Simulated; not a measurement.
# NiI2: parallel and opposed starts

A self-consistent run ends on one state, which hangs on the start. Several orders of NiI2 are therefore started and their energies compared.

Calculated with an electronic-structure code; PBE with U = 6 eV on Ni d; plane-wave spin-polarised DFT, collinear, PAW, self-consistent single point; PAW set soft_1.

The database entry behind the starting cell differs from later determinations by our own check (c about 0.7 % short), so it need not match the best structure at ambient conditions.

## 1. Starting point

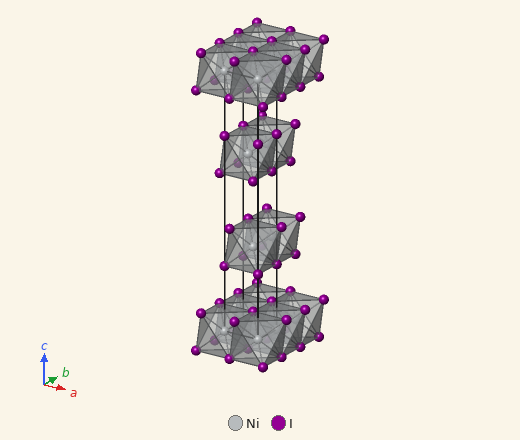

The cell as given, slightly off an axis (nickel light grey, iodine purple). 1×2×1 cells are drawn. This picture shows the conventional cell, with its axes. Bonds to atoms that aren't drawn are left out. Some periodic images of atoms are drawn too.

## 2. Run 1 (ferro +)

The density is converged from the given moments; the state reached depends on that start.

All moments start parallel, the simplest order.

File input.yaml:

```yaml
crystal:
  lattice:
    - [1.9515, 1.1266990503, 6.5566666667]
    - [-1.9515, 1.1266990503, 6.5566666667]
    - [0.0, -2.2533981006, 6.5566666667]
  atoms:
    - { symbol: Ni, position: [0.0, 0.0, 0.0], spin: 2.0 }
    - { symbol: I, position: [0.25, 0.25, 0.25] }
    - { symbol: I, position: [0.75, 0.75, 0.75] }
magnetization:
  spin_polarized: true
kpoints:
  mp_grid: { grid: [8, 8, 8] }
hamiltonian:
  xc: pbe
  hubbard:
    sites: [{ species: Ni, l: d, u_eff: 6.0 }]
    projectors: ortho-atomic
  pseudopotentials: { kind: paw, paw: { folder: soft_1 } }
scf:
  occupations: { method: fermi_dirac, width: 0.05 }
checkpoint:
  write: ground.run
  compress: false
  write_wavefunctions: false
  write_every: 100000
```

On the command line:

```console
dft run input.yaml --threads 4 --pin off --max-ram 8192MiB --backend cpu --events-out ev --progress --plain --runs-dir out
```

Numbers of over 12 decimals in the logs are rounded to 6 here.

The program printed:

```text
basis.fft_grid_basis auto: the FFT boxes are laid along the combinations [[1, 0, -1], [0, 1, -1], [0, 0, 1]] of the cell's own vectors, 3.903, 3.903 and 6.933 Å long. The dense box has 27×27×48 points. Along the cell's own vectors, as sized, it would have 48×48×48, 3.16 times as many. Of the 12 symmetry operations that the crystal satisfies within crystal.symmetry.tolerance (time reversal apart; of a slab, those that [...]
Engine: dft, aarch64-unknown-linux-gnu
Pseudopotentials: kind: paw
Pseudopotential: Ni, paw, valence charge 18, recommended cutoff 420 eV (normal), soft_1/Ni.paw
Pseudopotential: I, paw, valence charge 17, recommended cutoff 420 eV (normal), soft_1/I.paw
Functional definition: PBE
  parameter kappa = 0.804
  parameter beta = 0.066725
  exchange = pbe_x(kappa = kappa, mu = beta*pi^2/3)
  correlation = pbe_c(beta = beta)
Crystal: 3 atoms, lattice volume = 86.499 Å³
Basis set: ecut = 420 eV, 1737 PW (Γ), FFT grids on a1−a3, a2−a3, a3
Bands: 33, of which v1, the nominal top of the filled ones, is band 26 counted from 1 (25 counted from 0)
Symmetry: 12 space group operations
Space group: R-3m (ITA 166), of the structure as read, at distance tolerance 4.4e-5 Å
Magnetic group: BNS 166.97 (UNI 1327), of the structure as read, at distance tolerance 4.4e-5 Å
k-points: 65 of 512
Non-local potential: Ni, projectors of the file, l = 0: 3, l = 1: 2, l = 2: 3, l = 3: 1
Non-local potential: I, projectors of the file, l = 0: 2, l = 1: 2, l = 2: 2, l = 3: 1
PAW form: soft (Blöchl's): semilocal exchange-correlation on the pseudo side does not see the compensation charge
PAW one-centre angular grid: Ni, 590 points (default); XC on 64 Gauss nodes
PAW one-centre angular grid: I, 590 points (default); XC on 64 Gauss nodes
Initial density: superposition of atomic densities (chi_scale 0.1, normalization cell, long waves kept (reshape's long-wave potential 0.11 eV rms))
Starting moments: Σ|m| = 2 μB on 1 of 3 sites
Initial wavefunctions: pseudopotential atomic-orbital guess
Functional: x = pbe(κ = 0.804, μ = 0.219515), c = pbe(β = 0.066725)
SCF iter   1: F=—  HF=-20870.362892 eV  |F-HF|=—  |Δ(HF+E_count)|=         —  Δρ=2.08e-1 (↑2.66e-2 ↓2.08e-1)  dr2=4.92e1  dr2_m=7.09e0  M=0.299 μB ∫|m|=0.323 μB  β_m=0.30  ethr=3.10e-3  ⟨swp⟩=8.6  Hψ=20913  notcnv=0  defer=19
preconditioner: auto → Kerker (q_TF=auto, 2.506 Å⁻¹)  [metal: Δε(μ)=0.007 eV  Ē_g=11.758 eV  σ=0.050 eV  W_gap=0.04  n_scr=28 (ndim 8)  ℏωp=19.6 eV  f_vac=0.047  D(μ)=3.92/eV (n_scr^D=28)]
spin=Collinear: Kerker preconditioning applied to the charge; magnetization (m = ρ↑ − ρ↓) channel mixes plain (no charge-response kernel on spin).
SCF iter   2: F=—  HF=-20864.543852 eV  |F-HF|=—  |Δ(HF+E_count)|=    5.82e0  Δρ=5.72e-2 (↑3.76e-2 ↓5.72e-2)  dr2=7.73e0  dr2_m=1.36e0  M=0.983 μB ∫|m|=1.024 μB  β_m=0.30  ethr=3.10e-3  ⟨swp⟩=3.5  Hψ=11472  notcnv=0  defer=164
SCF iter   3: F=—  HF=-20863.682517 eV  |F-HF|=—  |Δ(HF+E_count)|=   8.61e-1  Δρ=2.61e-2 (↑2.61e-2 ↓2.33e-2)  dr2=2.47e0  dr2_m=2.44e-1  M=1.347 μB ∫|m|=1.384 μB  β_m=0.30  ethr=3.10e-3  ⟨swp⟩=3.1  Hψ=6261  notcnv=0  defer=166
SCF iter   4: F=—  HF=-20863.467613 eV  |F-HF|=—  |Δ(HF+E_count)|=   2.15e-1  Δρ=2.32e-2 (↑7.89e-3 ↓2.32e-2)  dr2=3.76e-1  dr2_m=1.42e-1  M=1.842 μB ∫|m|=1.867 μB  β_m=1.00  ethr=3.10e-3  ⟨swp⟩=3.2  Hψ=9659  notcnv=0  defer=167
SCF iter   5: F=—  HF=-20863.861839 eV  |F-HF|=—  |Δ(HF+E_count)|=   3.94e-1  Δρ=2.21e-2 (↑4.52e-3 ↓2.21e-2)  dr2=5.32e-1  dr2_m=7.74e-2  M=1.992 μB ∫|m|=2.046 μB  β_m=1.00  ethr=7.23e-4  ⟨swp⟩=2.4  Hψ=7077  notcnv=0  defer=168
SCF iter   6: F=—  HF=-20864.320340 eV  |F-HF|=—  |Δ(HF+E_count)|=   4.59e-1  Δρ=7.34e-2 (↑1.47e-2 ↓7.34e-2)  dr2=6.17e0  dr2_m=7.13e-1  M=1.584 μB ∫|m|=1.651 μB  β_m=0.30  ethr=7.23e-4  ⟨swp⟩=4.2  Hψ=10148  notcnv=0  defer=167
SCF iter   7: F=—  HF=-20864.001548 eV  |F-HF|=—  |Δ(HF+E_count)|=   3.19e-1  Δρ=1.94e-2 (↑5.67e-3 ↓1.94e-2)  dr2=3.22e-1  dr2_m=1.11e-1  M=1.998 μB ∫|m|=2.056 μB  β_m=1.00  ethr=7.23e-4  ⟨swp⟩=3.9  Hψ=9288  notcnv=0  defer=166
SCF iter   8: F=—  HF=-20864.154530 eV  |F-HF|=—  |Δ(HF+E_count)|=   1.53e-1  Δρ=4.63e-3 (↑3.06e-3 ↓4.63e-3)  dr2=7.57e-2  dr2_m=5.99e-4  M=1.999 μB ∫|m|=2.053 μB  β_m=1.00  ethr=6.19e-4  ⟨swp⟩=2.4  Hψ=7094  notcnv=0  defer=164
SCF iter   9: F=—  HF=-20864.286962 eV  |F-HF|=—  |Δ(HF+E_count)|=   1.32e-1  Δρ=7.47e-3 (↑2.50e-3 ↓7.47e-3)  dr2=9.69e-2  dr2_m=5.19e-3  M=2.000 μB ∫|m|=2.054 μB  β_m=1.00  ethr=1.46e-4  ⟨swp⟩=2.0  Hψ=6107  notcnv=0  defer=163
SCF iter  10: F=—  HF=-20864.382796 eV  |F-HF|=—  |Δ(HF+E_count)|=   9.58e-2  Δρ=1.39e-2 (↑5.40e-3 ↓1.39e-2)  dr2=3.20e-1  dr2_m=1.43e-2  M=2.000 μB ∫|m|=2.054 μB  β_m=1.00  ethr=1.46e-4  ⟨swp⟩=1.9  Hψ=5387  notcnv=0  defer=164
[...]
spin-set hold released at iteration 12 (site moments contracting): the magnetisation degrees of freedom join the quasi-Newton model from the next iteration; the mixer history was flushed
[...]
SCF iter  17: F=—  HF=-20864.491946 eV  |F-HF|=—  |Δ(HF+E_count)|=   1.30e-4  Δρ=3.95e-4 (↑1.97e-4 ↓3.95e-4)  dr2=2.02e-4  dr2_m=1.11e-5  M=2.000 μB ∫|m|=2.048 μB  β_m=0.92  ethr=2.09e-6  ⟨swp⟩=2.0  Hψ=4735  notcnv=0  defer=162
SCF iter  18: F=—  HF=-20864.491931 eV  |F-HF|=—  |Δ(HF+E_count)|=   1.52e-5  Δρ=2.45e-4 (↑6.71e-5 ↓2.45e-4)  dr2=1.01e-4  dr2_m=7.13e-6  M=2.000 μB ∫|m|=2.048 μB  β_m=0.96  ethr=3.88e-7  ⟨swp⟩=2.0  Hψ=7487  notcnv=0  defer=162
SCF iter  19: F=—  HF=-20864.491931 eV  |F-HF|=—  |Δ(HF+E_count)|=   1.78e-7  Δρ=3.22e-5 (↑2.13e-5 ↓3.22e-5)  dr2=4.23e-6  dr2_m=1.64e-7  M=2.000 μB ∫|m|=2.048 μB  β_m=0.92  ethr=1.95e-7  ⟨swp⟩=1.9  Hψ=4774  notcnv=0  defer=162
SCF iter  20: F=—  HF=-20864.491932 eV  |F-HF|=—  |Δ(HF+E_count)|=   1.05e-6  Δρ=1.68e-5 (↑6.78e-6 ↓1.68e-5)  dr2=6.21e-7  dr2_m=4.17e-8  M=2.000 μB ∫|m|=2.048 μB  β_m=0.96  ethr=8.13e-9  ⟨swp⟩=2.0  Hψ=6423  notcnv=0  defer=162
SCF iter  21: F=-20864.491933 eV  HF=-20864.491933 eV  |F-HF|=3.69e-8  |Δ(HF+E_count)|=   4.16e-7  Δρ=3.93e-6 (↑2.83e-6 ↓3.93e-6)  dr2=4.77e-8  dr2_m=1.92e-9  M=2.000 μB ∫|m|=2.048 μB  ethr=1.92e-10  ⟨swp⟩=2.0  Hψ=11805  notcnv=0
SCF 1 converged in 21 iterations: F = -20864.491933 eV  dr2 = 4.77e-8
  greatest PAW one-centre occupation: 1.001 electrons in one spin orbital (limit 2), on the Ni atom at site 0 (counted from 0), in its partial waves of l = 1
Symmetry: 6 space group operations
k-points: 90 of 512
Initial density: read from a saved state, or passed on in memory by an earlier SCF of this step, an earlier step, the calling program or the single point that the run made first
Starting moments: Σ|m| = 2 μB on 1 of 3 sites; this step starts from the density that it was given
Initial wavefunctions: those read from a saved state, or passed on in memory by an earlier step or the calling program
iter 1 solved again at ethr=9.14e-11 eV; its pass at ethr=1.92e-6 eV (dr2=4.75e-8 eV) is discarded
SCF iter   1: F=—  HF=-20864.491933 eV  |F-HF|=—  |Δ(HF+E_count)|=         —  Δρ=3.92e-6 (↑2.82e-6 ↓3.92e-6)  dr2=4.74e-8  dr2_m=1.93e-9  M=2.000 μB ∫|m|=2.048 μB  ethr=9.14e-11  ⟨swp⟩=1.0  Hψ=32755  notcnv=0
preconditioner: auto → Resta (q_TF=auto, 2.506 Å⁻¹)  ε∞=4.2  [insulator: Δε(μ)=0.955 eV  Ē_g=10.903 eV  σ=0.050 eV  W_gap=1.00  n_scr=28 (ndim 8)  ℏωp=19.6 eV  f_vac=0.064  D(μ)=0.00/eV (n_scr^D=0)  ε∞_Penn≈4.2]
spin=Collinear: Resta preconditioning applied to the charge; magnetization (m = ρ↑ − ρ↓) channel mixes plain (no charge-response kernel on spin).
SCF iter   2: F=—  HF=-20864.489975 eV  |F-HF|=—  |Δ(HF+E_count)|=   1.96e-3  Δρ=2.85e-3 (↑8.38e-4 ↓2.85e-3)  dr2=1.21e-2  dr2_m=8.34e-4  M=2.000 μB ∫|m|=2.047 μB  ethr=1.92e-6  ⟨swp⟩=1.0  Hψ=28643  notcnv=0
SCF iter   3: F=—  HF=-20864.491928 eV  |F-HF|=—  |Δ(HF+E_count)|=   1.95e-3  Δρ=1.36e-4 (↑3.26e-5 ↓1.36e-4)  dr2=2.56e-5  dr2_m=2.21e-6  M=2.000 μB ∫|m|=2.048 μB  ethr=1.92e-6  ⟨swp⟩=1.0  Hψ=13092  notcnv=0
SCF iter   4: F=-20864.491933 eV  HF=-20864.491933 eV  |F-HF|=1.50e-9  |Δ(HF+E_count)|=   4.22e-6  Δρ=6.57e-7 (↑5.67e-7 ↓6.57e-7)  dr2=1.25e-9  dr2_m=2.76e-11  M=2.000 μB ∫|m|=2.048 μB  ethr=1.92e-10  ⟨swp⟩=1.6  Hψ=12767  notcnv=0
SCF 2 converged in 4 iterations: F = -20864.491933 eV  dr2 = 1.25e-9
an SCF along what the orbitals of the run's state read of its open shells (or to have them read: on a GPU, or by another smearing), with 6 of the crystal's symmetry operations given up (90 k-points in place of 65), reached no lower state that the run goes on to. This is no proof of a minimum
SCF converged after 21 iterations
Magnetization: 2.0000 μB (27.0000 up, 25.0000 down)
Absolute magnetization: 2.0455 μB (∫|ρ↑−ρ↓|, with the PAW one-centre terms)
Spin contamination: 0.0035 ħ² per cell (⟨S²⟩ above its minimum at these occupations)
Per-site moments (μB) at R_I (Å): [(1.528084, 1.149438), (0.152396, 1.149438), (0.152396, 1.149438)]
Free energy (F): -20864.491933 eV
Harris-Foulkes:  -20864.491933 eV  (|F-HF|=3.69e-8)
Internal energy: -20864.491929 eV  (E = F + TS)
E sigma→0 (E₀):  -20864.491931 eV
Entropy (-TS):   -0.000003 eV (-0.001 meV/atom)
Fermi energy:    8.653573 eV
--- Per-component energies (eV) ---
  E_band       = -1179.687628
  E_kinetic    = 650.439844
  E_local      = -8679.681395  (includes V_loc(G=0)·N_el)
  E_nonlocal   = 117.166218
  E_hartree    = 4187.684058
  E_xc         = -326.172729
  E_vxc        = -364.287434  (∫ρ·V_xc dr)
  E_hubbard    = 1.261295  (on-site DFT+U / exact-exchange correction)
  E_vhub       = -22.999782  (the Hubbard potential's part of the band-sum identity)
  E_paw        = -11224.707485  (= ΣΔE_a)
  E_vpaw       = -1255.694106  (= ΣTr[D̂ρ^β])
  E_aug_tail   = -0.004029  (compensation charges beyond the density's cutoff)
  E_ewald      = -5590.477706
  E_smearing   = -0.000003  (= −TS)
  E_closure    = -0.000000  (closes the sum)
  Σ components = -20864.491933   (vs F -20864.491933, Δ=0.00e0)
Occupation matrices written to <dir>
```

It took 26 s on 4 threads of Arm Neoverse V1, shared host; peak memory 1.4 GiB.

Site moment by atom:

| atom | site moment (μB) |
| --- | --- |
| Ni1 | 1.53 |
| I2 | 0.15 |
| I3 | 0.15 |

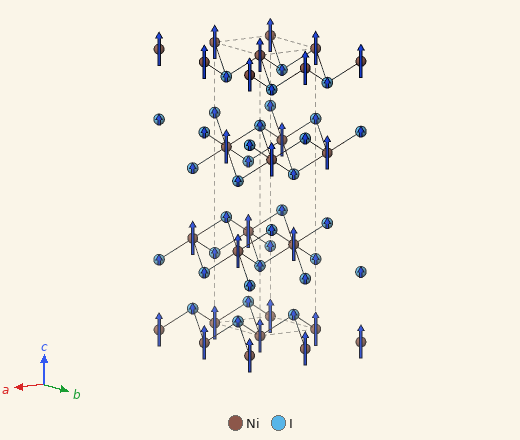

Site moment as arrows, the longest 1.53 μB. Up and down stand for the sign. Arrows give size and sign along the axis of quantisation, drawn up and down the page. Each arrow also spans its atom, so small moments look longer than they are. Bonds to atoms that aren't drawn are left out. 2×2×1 conventional cells are drawn. Some periodic images of atoms are drawn too.

The run ends ferromagnetic, with moments up to 1.53 μB.

(Continued in part 2 of 2.)

[Logs and program files are shortened in this print: banners, set-up blocks, solver, clock and traceback lines can be left out without a mark of their own.]

[Logs are printed without paths, hosts, clocks, repeated set-up lines and the standing remarks that a program may print on its own settings, such as how far it seeks lower states.]

[Hosts, paths, dates, database ids (printed as entryN), source tags and the programs' standing remarks are cut or masked in the printed files.]

[Where a cell is said to come from a database of computed structures, the database is the Materials Project.]
